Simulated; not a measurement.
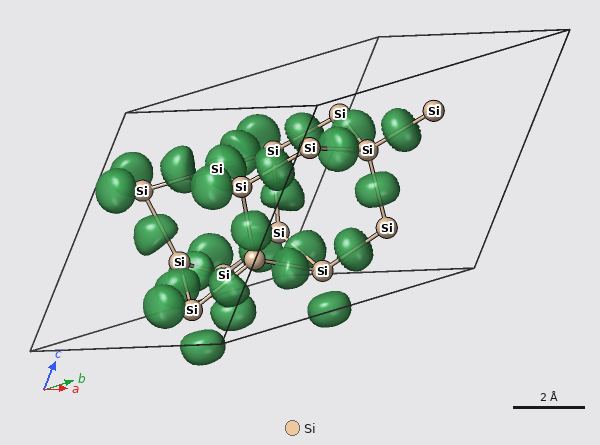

Si (cell charge +2, with a compensating background) (cell with a defect). Isosurface of the electron localisation function at 0.85 (green), seen at an oblique angle. Core shells and regions of very low density are left out. Sticks mark near contacts.

Computed with DFT PBE, scalar-relativistic, plane waves, PAW.

> Where are the electrons localised?

The surface consists of 28 regions between bonded Si–Si atoms (shared pairs), counted in one cell of 15 atoms. Regions shared between cells count once.

Values along the shortest contacts:
Si–Si (2.32 Å): the ELF peaks at about 0.95 between the atoms; a shared electron pair.

> Does the calculation give a band gap?

It is gapped, with a Kohn–Sham gap of 1.4 eV on the k-point mesh, an upper bound to the gap of this method.

Time and hardware: the PBE relaxation behind this (15 atoms in its input) needed 51 s on 8 threads of Intel Xeon at 2.5 GHz (Skylake/Cascade Lake), with a peak memory of 0.66 GiB. The host was shared with other jobs. The program was a development build.
